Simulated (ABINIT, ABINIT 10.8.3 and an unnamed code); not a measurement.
## LiCl (P6_3mc): one GW calculation in two programs

Wanted: a cross-check of GW on LiCl (P6_3mc) between programs and kinds of potentials.

Calculated with ABINIT 10.8.3 and the unnamed code; LDA and many-body steps on it, plane waves.

### Step 1. Set-up

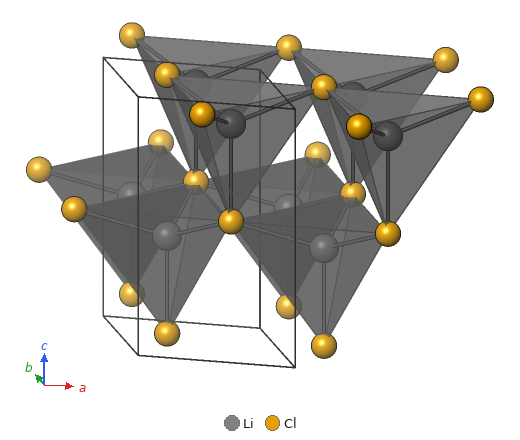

The cell as given, slightly off an axis (lithium grey, chlorine orange). 2×2×1 cells are drawn. Some periodic images of atoms are drawn too.

The cell and positions are those that the Materials Project relaxed with its own functionals (PBE, PBE+U or r2SCAN), kept fixed. This is not the form that LiCl usually takes at ambient conditions.

### Step 2. Empty states on the mesh, 3×3×2 mesh, 222 bands

This step: ABINIT 10.8.3; DFT, LDA, plane waves, norm-conserving pseudopotentials.

The sums over transitions need many empty states on a uniform mesh; this step solves for them.

The input, run.abi:

```
acell 3*1.0 Angstrom
rprim 
  3.924882208329 0.000000000018 0.000000000000
  -1.962441104180 3.399047699266 0.000000000000
  0.000000000000 0.000000000000 6.357161000000
ntypat 2
znucl 3 17
natom 4
typat 1 1 2 2
xred 
  0.666666666667 0.333333333333 0.876017000000
  0.333333333333 0.666666666667 0.376017000000
  0.666666666667 0.333333333333 0.498984000000
  0.333333333333 0.666666666667 0.998984000000
pp_dirpath "pseudos"
pseudos "Li.upf, Cl.upf"
ecut 33
ngkpt 3 3 2
nshiftk 1
shiftk 0 0 0
kptopt 1
chksymbreak 0
iscf -2
irdden 1
istwfk *1
nband 222
nbdbuf 20
tolwfr 1e-09
nstep 60
prtvol 0
indata_prefix "in"
outdata_prefix "out"
tmpdata_prefix "tmp"
```

Command:

```
OMP_NUM_THREADS=1 mpirun -n 4 abinit run.abi > log
```

Numbers of over 12 decimals in the logs are rounded to 6 here.

The log of the run:

```text
.Version 10.8.3 of ABINIT. v10.8.2 released Aug 2026.

 Symmetries : space group P6_3 m c (#186); Bravais hP (primitive hexag.)
[... echo of the input left out ...]
== DATASET  1 ==================================================================
-   mpi_nproc: 4, omp_nthreads: 1 (-1 if OMP is not activated)

--- !DatasetInfo
iteration_state: {dtset: 1, }
dimensions: {natom: 4, nkpt: 6, mband: 222, nsppol: 1, nspinor: 1, nspden: 1, mpw: 5228, }
cutoff_energies: {ecut:  33.0, pawecutdg:  -1.0, }
[...]
3.44101    3.44101    3.45866    3.46131    3.51500    3.51815    3.51815    3.54670
   3.54670    3.57537    3.60798    3.60799    3.61495    3.63931    3.63933    3.64250
   3.64885    3.64907    3.65388    3.65493    3.67635    3.69790
 prteigrs : prtvol=0 or 1, do not print more k-points.

== END DATASET(S) ==============================================================
================================================================================

 -outvars: echo values of variables after computation  --------
            nband         222
             nkpt           6
          spgroup         186
 [... the other variables as echoed above ...]

 Calculation completed.
```

Elapsed: 95 s, on 4 MPI ranks of Arm Neoverse V1, shared host; peak memory 0.48 GiB.

Numbers from this step:

```yaml
gap: 5.518 eV
k_of_the_valence_top: 0, 0, 0
k_of_the_conduction_bottom: 0, 0, 0
least_direct_gap: 5.518 eV
k_points_computed: 6
lowest_point_of_the_top_converged_band_above_the_valence_top: 94.7324 eV
```

On this mesh the gap is 5.518 eV.

The density comes from a self-consistent run that is not shown.

### Step 3. Screening, 3×3×2 mesh, 88 bands, screening to 114.3 eV

The RPA dielectric matrix is built and inverted for each q.

This step: RPA screening on LDA, plane waves, norm-conserving pseudopotentials.

Changes to run.abi since step 2:

```diff
@@ -22,10 +22,11 @@
 chksymbreak 0
-iscf -2
-irdden 1
 istwfk *1
-nband 222
-nbdbuf 20
-tolwfr 1e-09
-nstep 60
-prtvol 0
+occopt 1
+irdwfk 1
+optdriver 3
+nband 88
+ecuteps 4.2
+inclvkb 2
+awtr 1
+symchi 1
 indata_prefix "in"
```

The log of the run:

```text
.Version 10.8.3 of ABINIT. v10.8.2 released Aug 2026.

 Symmetries : space group P6_3 m c (#186); Bravais hP (primitive hexag.)
[... echo of the input left out ...]
== DATASET  1 ==================================================================
-   mpi_nproc: 4, omp_nthreads: 1 (-1 if OMP is not activated)

--- !DatasetInfo
iteration_state: {dtset: 1, }
dimensions: {natom: 4, nkpt: 6, mband: 88, nsppol: 1, nspinor: 1, nspden: 1, mpw: 5228, }
cutoff_energies: {ecut:  33.0, pawecutdg:  -1.0, }
electrons: {nelect:   2.00000000E+01, charge:   0.00000000E+00, occopt:   1.00000000E+00, tsmear:   1.00000000E-02, }

 SCREENING: Calculation of the susceptibility and dielectric matrices

 Based on a program developped by R.W. Godby, V. Olevano, G. Onida, and L. Reining.
 Incorporated in ABINIT by V. Olevano, G.-M. Rignanese, and M. Torrent.
.Using double precision arithmetic ; gwpc =  8

[... cell and pseudopotentials left out ...]
--------------------------------------------------------------------------------

 ==== K-mesh for the wavefunctions ====
 Number of points in the irreducible wedge :     6
[... list of points left out ...]
 Together with 12 symmetry operations and time-reversal symmetry
 yields    18 points in the full Brillouin Zone.

 ==== Q-mesh for the screening function ====
 Number of points in the irreducible wedge :     6
[... list of points left out ...]
 Together with 12 symmetry operations and time-reversal symmetry
 yields    18 points in the full Brillouin Zone.

 setmesh: FFT mesh size selected  =    30x   30x   48
          total number of points  =        43200

 vcoul_init : cutoff-mode = AUXILIARY_FUNCTION
 q-points for optical limit:   1
     1)      0.000010    0.000020    0.000030

- screening: taking advantage of time-reversal symmetry
- Maximum band index for partially occupied states nbvw = 10
- Remaining bands to be divided among processors   nbcw = 78
- Number of bands treated by each node ~19

 Number of electrons calculated from density =   20.0000; Expected =   20.0000
 average of density, n =  0.034945
 r_s =    1.8975
 omega_plasma =   18.0322 [eV]

 calculating chi0 at frequencies [eV] :
  1    0.000000E+00    0.000000E+00
  2    0.000000E+00    1.803220E+01

--------------------------------------------------------------------------------
  q-point number  1        q = ( 0.000000, 0.000000, 0.000000) [r.l.u.]
--------------------------------------------------------------------------------
[... chi0 elements left out ...]
 For q-point:  0.000010 0.000020 0.000030
  dielectric constant =   2.4419
  dielectric constant without local fields =   2.8921

  Average fulfillment of the sum rule on Im[epsilon] for q-point    1 :     64.54  [%]
[... wings left out ...]
  q-point number  2        q = ( 0.333333, 0.000000, 0.000000) [r.l.u.]
--------------------------------------------------------------------------------
[... chi0 elements left out ...]
  Average fulfillment of the sum rule on Im[epsilon] for q-point    2 :     69.16  [%]

 [... 4 further q-points ...]
```

Elapsed: 12 s, on 4 MPI ranks; peak memory 0.96 GiB; 48 s of CPU time.

Numbers from this step:

- ε∞ with local fields, on this mesh, along the program's q direction: 2.442
- the same without local fields: 2.892
- plasma frequency: 18.03 eV
- plane waves in the screening matrix: 245

Local fields lower ε∞ by 16 %. On a Γ-centred mesh this coarse the value itself is usually too large, while a short band sum pulls it down.

### Step 4. ABINIT, norm-conserving, Godby-Needs plasmon pole

The self-energy is evaluated for the states that the input lists, and the levels follow from it, in one-shot runs by the linearised quasiparticle equation.

This step: G0W0 on LDA, plane waves, norm-conserving pseudopotentials.

Changes to run.abi since step 3:

```diff
@@ -25,8 +25,15 @@
 irdwfk 1
-optdriver 3
+optdriver 4
 nband 88
+gwcalctyp 0
+ecutsigx 33
+symsigma 1
+nkptgw 1
+kptgw 
+  0.0000000000 0.0000000000 0.0000000000
+bdgw 
+  8 12
 ecuteps 4.2
-inclvkb 2
-awtr 1
-symchi 1
+irdscr 1
+ppmodel 1
 indata_prefix "in"
```

The log of the run:

```text
.Version 10.8.3 of ABINIT. v10.8.2 released Aug 2026.

 Symmetries : space group P6_3 m c (#186); Bravais hP (primitive hexag.)
[... echo of the input left out ...]
== DATASET  1 ==================================================================
-   mpi_nproc: 4, omp_nthreads: 1 (-1 if OMP is not activated)

--- !DatasetInfo
iteration_state: {dtset: 1, }
dimensions: {natom: 4, nkpt: 6, mband: 88, nsppol: 1, nspinor: 1, nspden: 1, mpw: 5228, }
cutoff_energies: {ecut:  33.0, pawecutdg:  -1.0, }
electrons: {nelect:   2.00000000E+01, charge:   0.00000000E+00, occopt:   1.00000000E+00, tsmear:   1.00000000E-02, }

 SIGMA: Calculation of the GW corrections

 Based on a program developped by R.W. Godby, V. Olevano, G. Onida, and L. Reining.
 Incorporated in ABINIT by V. Olevano, G.-M. Rignanese, and M. Torrent.
.Using double precision arithmetic ; gwpc =  8

[... cell and pseudopotentials left out ...]
--------------------------------------------------------------------------------

 ==== K-mesh for the wavefunctions ====
 Number of points in the irreducible wedge :     6
[... list of points left out ...]
 Together with 12 symmetry operations and time-reversal symmetry
 yields    18 points in the full Brillouin Zone.

 ==== Q-mesh for screening function ====
 Number of points in the irreducible wedge :     6
[... list of points left out ...]
 Together with 12 symmetry operations and time-reversal symmetry
 yields    18 points in the full Brillouin Zone.

 vcoul_init : cutoff-mode = AUXILIARY_FUNCTION
 q-points for optical limit:   1
     1)      0.000010    0.000020    0.000030
 setmesh: FFT mesh size selected  =    36x   36x   64
          total number of points  =        82944

 Number of electrons calculated from density =   20.0000; Expected =   20.0000
 average of density, n =  0.034945
 r_s =    1.8975
 omega_plasma =   18.0322 [eV]

 === KS Band Gaps ===
  >>>> For spin  1
   Minimum direct gap =   5.5178 [eV], located at k-point      :   0.0000  0.0000  0.0000
   Fundamental gap    =   5.5178 [eV], Top of valence bands at :   0.0000  0.0000  0.0000
                                       Bottom of conduction at :   0.0000  0.0000  0.0000
 SIGMA fundamental parameters:
 PLASMON POLE MODEL  1
 number of plane-waves for SigmaX                 5203
 number of plane-waves for SigmaC and W            245
 number of plane-waves for wavefunctions          5203
 number of bands                                    88
 number of independent spin polarizations            1
 number of spinorial components                      1
 number of k-points in IBZ                           6
 number of q-points in IBZ                           6
 number of symmetry operations                      12
 number of k-points in BZ                           18
 number of q-points in BZ                           18
 number of frequencies for dSigma/dE                 9
 frequency step for dSigma/dE [eV]                0.25
 number of omega for Sigma on real axis              0
 max omega for Sigma on real axis  [eV]           0.00
 zcut for avoiding poles [eV]                     0.10

 EPSILON^-1 parameters (SCR file):
 dimension of the eps^-1 matrix on file            245
 dimension of the eps^-1 matrix used               245
 number of plane-waves for wavefunctions          5203
 number of bands                                    88
 number of q-points in IBZ                           6
 number of frequencies                               2
 number of real frequencies                          1
 number of imag frequencies                          1

 matrix elements of self-energy operator (all in [eV])

 Perturbative Calculation

--- !SelfEnergy_ee
iteration_state: {dtset: 1, }
kpoint     : [   0.000,    0.000,    0.000, ]
spin       : 1
KS_gap     :    5.518
QP_gap     :    8.517
Delta_QP_KS:    3.000
data: !SigmaeeData |
     Band     E0 <VxcDFT>   SigX SigC(E0)      Z dSigC/dE  Sig(E)    E-E0       E
        8  -1.808 -14.293 -18.667   2.244   0.808  -0.237 -16.014  -1.721  -3.530
        9  -1.808 -14.293 -18.667   2.244   0.808  -0.237 -16.014  -1.721  -3.530
       10  -1.790 -14.304 -18.616   2.224   0.808  -0.237 -15.992  -1.687  -3.477
       11   3.728  -7.876  -3.504  -2.845   0.859  -0.164  -6.564   1.312   5.040
       12   6.014  -8.461  -3.676  -2.927   0.856  -0.168  -6.871   1.591   7.605

== END DATASET(S) ==============================================================
================================================================================

 -outvars: echo values of variables after computation  --------
           etotal      0.0000000000E+00
            nband          88
             nkpt           6
          spgroup         186
 [... the other variables as echoed above ...]

 Calculation completed.
```

Wall time 4.3 s (4 MPI ranks); peak memory 0.68 GiB.

This step gave:

```
G0W0 gap on the points computed              : 8.517 eV
starting gap on the mesh                     : 5.518 eV
k of the valence top                         : 0, 0, 0
k of the conduction bottom                   : 0, 0, 0
Z at the valence top                         : 0.808
Z at the conduction bottom                   : 0.859
least direct G0W0 gap on the computed points : 8.517 eV
```

The gap on the mesh goes from 5.52 eV to 8.52 eV, a correction of +3.00 eV.

### Step 5. Screening, 3×3×2 mesh, 88 bands, screening to 114.3 eV

This step: RPA screening on LDA, plane waves, norm-conserving pseudopotentials.

Changes to run.abi since step 4:

```diff
@@ -25,15 +25,14 @@
 irdwfk 1
-optdriver 4
+optdriver 3
 nband 88
-gwcalctyp 0
-ecutsigx 33
-symsigma 1
-nkptgw 1
-kptgw 
-  0.0000000000 0.0000000000 0.0000000000
-bdgw 
-  8 12
 ecuteps 4.2
-irdscr 1
-ppmodel 1
+inclvkb 2
+awtr 1
+symchi 1
+gwcalctyp 2
+nfreqre 16
+freqremax 40 eV
+nfreqim 8
+spmeth 1
+nomegasf 120
 indata_prefix "in"
```

The log of the run:

```text
.Version 10.8.3 of ABINIT. v10.8.2 released Aug 2026.

 Symmetries : space group P6_3 m c (#186); Bravais hP (primitive hexag.)
[... echo of the input left out ...]
== DATASET  1 ==================================================================
-   mpi_nproc: 4, omp_nthreads: 1 (-1 if OMP is not activated)

--- !DatasetInfo
iteration_state: {dtset: 1, }
dimensions: {natom: 4, nkpt: 6, mband: 88, nsppol: 1, nspinor: 1, nspden: 1, mpw: 5228, }
cutoff_energies: {ecut:  33.0, pawecutdg:  -1.0, }
electrons: {nelect:   2.00000000E+01, charge:   0.00000000E+00, occopt:   1.00000000E+00, tsmear:   1.00000000E-02, }

 SCREENING: Calculation of the susceptibility and dielectric matrices

 Based on a program developped by R.W. Godby, V. Olevano, G. Onida, and L. Reining.
 Incorporated in ABINIT by V. Olevano, G.-M. Rignanese, and M. Torrent.
.Using double precision arithmetic ; gwpc =  8

[... cell and pseudopotentials left out ...]
--------------------------------------------------------------------------------

 ==== K-mesh for the wavefunctions ====
 Number of points in the irreducible wedge :     6
[... list of points left out ...]
 Together with 12 symmetry operations and time-reversal symmetry
 yields    18 points in the full Brillouin Zone.

 ==== Q-mesh for the screening function ====
 Number of points in the irreducible wedge :     6
[... list of points left out ...]
 Together with 12 symmetry operations and time-reversal symmetry
 yields    18 points in the full Brillouin Zone.

 setmesh: FFT mesh size selected  =    30x   30x   48
          total number of points  =        43200

 vcoul_init : cutoff-mode = AUXILIARY_FUNCTION
 q-points for optical limit:   1
     1)      0.000010    0.000020    0.000030

- screening: taking advantage of time-reversal symmetry
- Maximum band index for partially occupied states nbvw = 10
- Remaining bands to be divided among processors   nbcw = 78
- Number of bands treated by each node ~19

 Number of electrons calculated from density =   20.0000; Expected =   20.0000
 average of density, n =  0.034945
 r_s =    1.8975
 omega_plasma =   18.0322 [eV]

 calculating chi0 at frequencies [eV] :
  1    0.000000E+00    0.000000E+00
  2    2.666667E+00    0.000000E+00
  3    5.333333E+00    0.000000E+00
[...]
23    0.000000E+00    4.592488E+01
 24    0.000000E+00    6.466273E+01

--------------------------------------------------------------------------------
  q-point number  1        q = ( 0.000000, 0.000000, 0.000000) [r.l.u.]
--------------------------------------------------------------------------------
[... chi0 elements left out ...]
  [... further frequencies ...]

 No. of calculated frequencies >  15, stop printing
 For q-point:  0.000010 0.000020 0.000030
  dielectric constant =   2.4476
  dielectric constant without local fields =   2.8990

  Average fulfillment of the sum rule on Im[epsilon] for q-point    1 :     64.54  [%]
[... wings left out ...]
  q-point number  2        q = ( 0.333333, 0.000000, 0.000000) [r.l.u.]
--------------------------------------------------------------------------------
[... chi0 elements left out ...]
  [... further frequencies ...]

 No. of calculated frequencies >  15, stop printing
  Average fulfillment of the sum rule on Im[epsilon] for q-point    2 :     69.17  [%]

 [... 4 further q-points ...]
```

It took 17 s on 4 MPI ranks; peak memory 1.3 GiB.

Numbers from this step:

| Item | Value |
| --- | --- |
| ε∞ with local fields, on this mesh, along the program's q direction | 2.448 |
| the same without local fields | 2.899 |
| plasma frequency | 18.03 eV |
| plane waves in the screening matrix | 245 |

(Continued in part 2 of 2.)

[Paths, hosts, dates, memory and timing lines, banners, echoed tables and standing remarks are left out of the program output.]

[Logs are printed without paths, hosts, clocks, repeated set-up lines and the standing remarks that a program may print on its own settings, such as how far it seeks lower states.]

[Runs of the session that timed out or met a known fault of the program may be left out.]

[Hosts, paths, dates, database ids (printed as entryN), source tags and the programs' standing remarks are cut or masked in the printed files.]

[G0W0 gaps are taken among the corrected bands and points alone; a level outside them can change the order at an edge.]

[Where the unnamed code stands beside ABINIT at settings called matched, ABINIT's density can come from a denser mesh and the files from another edition; pairs whose starting gaps differed by over 0.03 eV were left out, so agreement reads better than it is.]
